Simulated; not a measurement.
## Run report: SbAs (charge −0.2), single-point calculation

- system: SbAs (R-3m, 2 atoms in the cell, total charge −0.2)
- method: DFT PBE, scalar-relativistic, plane waves, PAW, no spin polarisation

The structure derives from an entry of the Crystallography Open Database. Figures and captions count atoms from 1; the log counts them from 0 in places.

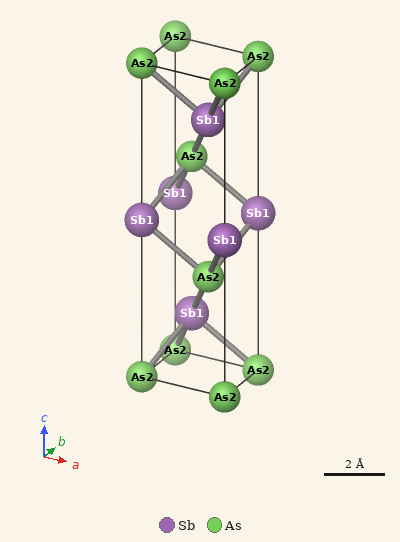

**Figure 1.** The input geometry (ball-and-stick view of the cell 3 times as large as that of the calculation, set on its symmetry axes, seen slightly off an axis; atoms are numbered from 1 in the order of the input). Near neighbours in the crystal (not all of them lie inside the picture): Sb has 6 As at 2.94 Å; As has 6 Sb at 2.94 Å.

Input:
```yaml
crystal:
  lattice:
    - [2.01275, 1.1620617543, 3.6123333333]
    - [-2.01275, 1.1620617543, 3.6123333333]
    - [0.0, -2.3241235086, 3.6123333333]
  atoms:
    - { symbol: Sb, position: [0.5, 0.5, 0.5] }
    - { symbol: As, position: [0.0, 0.0, 0.0] }
total_charge: -0.2
basis:
  ecutwfc: 420
  fft_grid_basis: typed
kpoints:
  mp_grid: { grid: [12, 12, 12] }
hamiltonian:
  xc: pbe
scf:
  occupations: { method: gaussian, width: 0.05 }
output:
  forces: true
  stress: true
  eigenvalues: true
  bader: true
  write_density: true
  volumetric_format: npy
```

Run as:
```bash
dft run input.yaml --threads 1 --pin off --max-ram 2560MiB --backend cpu --events-out ev --progress --plain --runs-dir out
```

The program's output:
```
Engine: dft, x86_64-unknown-linux-gnu
Pseudopotentials: kind: paw
Pseudopotential: Sb, paw, valence charge 15, recommended cutoff 420 eV (normal), Sb.paw
Pseudopotential: As, paw, valence charge 15, recommended cutoff 420 eV (normal), As.paw
Functional definition: PBE
  parameter kappa = 0.804
  parameter beta = 0.06672455060314922
  exchange = pbe_x(kappa = kappa, mu = beta*pi^2/3)
  correlation = pbe_c(beta = beta)
Crystal: 2 atoms, lattice volume = 50.694 Å³
Basis set: ecut = 420 eV, 1003 PW (Γ), exchange–correlation on 60×60×60 points (8 copies of the dense FFT grid, shifted against one another)
Bands: 20, of which v1, the nominal top of the filled ones, is band 15 counted from 1 (14 counted from 0)
Symmetry: 12 space group operations
Space group: R-3m (ITA 166), of the structure as read, at distance tolerance 3.7e-5 Å
k-points: 189 of 1728
Non-local potential: Sb, projectors of the file, l = 0: 2, l = 1: 2, l = 2: 2, l = 3: 2
Non-local potential: As, projectors of the file, l = 0: 2, l = 1: 2, l = 2: 3, l = 3: 1
PAW form: soft (Blöchl's): semilocal exchange-correlation on the pseudo side does not see the compensation charge
PAW one-centre angular grid: Sb, 590 points (default); XC on 64 Gauss nodes
PAW one-centre angular grid: As, 590 points (default); XC on 64 Gauss nodes
Initial density: superposition of atomic densities (neutral atoms scaled as one to the charged cell's electrons: chi_scale 0, normalization atom), corrected by the library's trained network
Initial wavefunctions: pseudopotential atomic-orbital guess
Functional: x = pbe(κ = 0.804, μ = 0.2195149727645171), c = pbe(β = 0.06672455060314922)
SCF iter   1: F=—  HF=-11338.474754 eV  |F-HF|=—  |Δ(HF+E_count)|=         —  Δρ=1.73e-2  dr2=1.39e-1  ethr=1.77e-3  ⟨swp⟩=6.1  Hψ=18810  notcnv=0
preconditioner: auto → Kerker (q_TF=auto, 2.503 Å⁻¹)  [metal: Δε(μ)=0.024 eV  Ē_g=10.088 eV  σ=0.050 eV  W_gap=0.26  n_scr=14 (ndim 8)  ℏωp=16.7 eV  f_vac=0.001  D(μ)=0.98/eV (n_scr^D=2)]
SCF iter   2: F=—  HF=-11338.421421 eV  |F-HF|=—  |Δ(HF+E_count)|=   5.33e-2  Δρ=9.43e-3  dr2=4.49e-2  ethr=4.61e-4  ⟨swp⟩=2.0  Hψ=6077  notcnv=0  defer=150
SCF iter   3: F=—  HF=-11338.397431 eV  |F-HF|=—  |Δ(HF+E_count)|=   2.40e-2  Δρ=2.25e-3  dr2=3.29e-3  ethr=1.49e-4  ⟨swp⟩=2.0  Hψ=6345  notcnv=0  defer=150
SCF iter   4: F=—  HF=-11338.395555 eV  |F-HF|=—  |Δ(HF+E_count)|=   1.88e-3  Δρ=7.56e-4  dr2=3.99e-4  ethr=1.09e-5  ⟨swp⟩=2.0  Hψ=7166  notcnv=0  defer=150
SCF iter   5: F=—  HF=-11338.395453 eV  |F-HF|=—  |Δ(HF+E_count)|=   1.03e-4  Δρ=2.86e-4  dr2=6.26e-5  ethr=1.32e-6  ⟨swp⟩=2.0  Hψ=4622  notcnv=0  defer=150
SCF iter   6: F=—  HF=-11338.395458 eV  |F-HF|=—  |Δ(HF+E_count)|=   5.81e-6  Δρ=8.72e-5  dr2=3.97e-6  ethr=2.07e-7  ⟨swp⟩=2.0  Hψ=4597  notcnv=0  defer=150
SCF iter   7: F=—  HF=-11338.395462 eV  |F-HF|=—  |Δ(HF+E_count)|=   3.50e-6  Δρ=1.97e-5  dr2=2.23e-7  ethr=1.32e-8  ⟨swp⟩=2.0  Hψ=6457  notcnv=0  defer=150
SCF iter   8: F=-11338.395462 eV  HF=-11338.395462 eV  |F-HF|=3.21e-9  |Δ(HF+E_count)|=   3.10e-7  Δρ=4.10e-6  dr2=8.65e-9  ethr=3.31e-10  ⟨swp⟩=8.8  Hψ=17751  notcnv=0
SCF 1 converged in 8 iterations: F = -11338.395462 eV  dr2 = 8.65e-9
  greatest PAW one-centre occupation: 0.999 electrons in one spin orbital (limit 2), on the As atom at site 1 (counted from 0), in its partial waves of l = 2
SCF converged after 8 iterations
Free energy (F): -11338.395462 eV
Harris-Foulkes:  -11338.395462 eV  (|F-HF|=3.21e-9)
Internal energy: -11338.394455 eV  (E = F + TS)
E sigma→0 (E₀):  -11338.394959 eV
Entropy (-TS):   -0.001007 eV (-0.503 meV/atom)
Fermi energy:    10.504452 eV
--- Per-component energies (eV) ---
  E_band       = -392.469281
  E_kinetic    = 311.160785
  E_local      = -3203.925653  (includes V_loc(G=0)·N_el)
  E_nonlocal   = -308.867505
  E_hartree    = 1623.557216
  E_xc         = -219.454172
  E_vxc        = -177.779354  (∫ρ·V_xc dr)
  E_paw        = -6409.312454  (= ΣΔE_a)
  E_vpaw       = -260.167918  (= ΣTr[D̂ρ^β])
  E_aug_tail   = 0.000007  (compensation charges beyond the density's cutoff)
  E_ewald      = -3131.552680
  E_smearing   = -0.001007  (= −TS)
  E_closure    = 0.000000  (closes the sum)
  E_deformation_potential = -3.094601  (in the stress; not in F)
  Σ components = -11338.395462   (vs F -11338.395462, Δ=0.00e0)
--- Forces (eV/Å), atoms counted from 1 ---
  atom   1  Sb    -0.00000000    -0.00000000     0.00000000
  atom   2  As     0.00000000     0.00000000     0.00000000
  max |Σ_I F_I| component: 1.09e-28 eV/Å
--- Stress (GPa, compression-positive) ---
        0.239056      -0.000000      -0.000000
       -0.000000       0.239056       0.000000
       -0.000000       0.000000      -2.776179
  P = ⅓ Tr σ = -0.7660 GPa (-7.660 kbar)
--- Band table (eV; the first three rows and the last of 189) ---
  k-point 0: bands = ["-25.3095", "-25.3051", "-25.3051", "-25.2851", "-25.2851", "-18.8996", "-18.8951", "-18.8951", "-18.8931", "-18.8931", "-3.0748", "5.1495", "7.8323", "9.0135", "9.0135", "13.8340", "13.8340", "14.2750", "15.0156", "16.1653"]
  k-point 1: bands = ["-25.3094", "-25.3051", "-25.3051", "-25.2851", "-25.2850", "-18.8993", "-18.8951", "-18.8945", "-18.8933", "-18.8933", "-2.9912", "4.8425", "7.9142", "9.0093", "9.0664", "13.4512", "13.4602", "13.8550", "15.2500", "15.9272"]
  k-point 2: bands = ["-25.3093", "-25.3051", "-25.3051", "-25.2851", "-25.2848", "-18.8985", "-18.8950", "-18.8942", "-18.8939", "-18.8926", "-2.7421", "4.0794", "8.0611", "9.0110", "9.2199", "12.5880", "12.6704", "13.0579", "15.6826", "15.9545"]
  k-point 188: bands = ["-25.3091", "-25.3043", "-25.3043", "-25.2849", "-25.2849", "-18.8975", "-18.8971", "-18.8971", "-18.8908", "-18.8908", "-0.9519", "0.0678", "9.7988", "9.7988", "10.6161", "10.6161", "10.7200", "11.5404", "18.8380", "19.6147"]
--- Bader charges: 2 sites ---
  site symbol  charge [e]  shift [e]
     0     Sb      0.2992     0.0000
     1     As     -0.4992     0.0000
  estimated error of the sums over rays = 4.0e-4 e
```

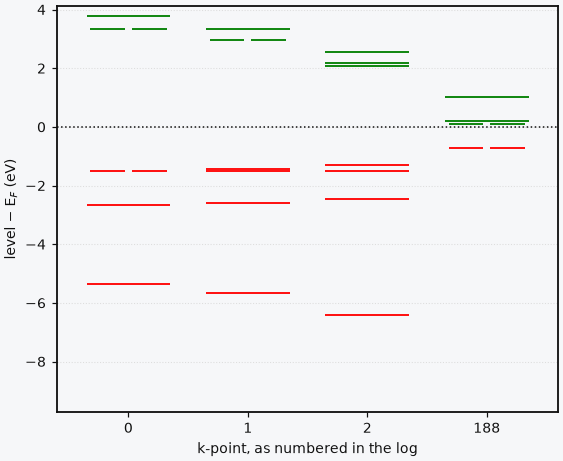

**Figure 2.** Kohn–Sham levels near the Fermi level (dotted) at the few k-points that the log prints; levels within 0.02 eV of each other stand side by side. The system is metallic on the full mesh.

Key numbers:

```tsv
quantity	value
outcome	converged
space group (tolerance 0.01 Å)	R-3m (166)
electrons treated	30.200
free energy	−11338.3955 eV
Fermi energy	10.504 eV
gap on the k-point mesh	none (metallic)
pressure	−0.77 GPa
largest force (length of the vector)	under 0.001 eV/Å
hardware	1 thread of Intel Xeon @ 2.90GHz (Ice Lake), 64 GiB of memory available, shared host
wall time	20 s
peak memory	0.51 GiB
```
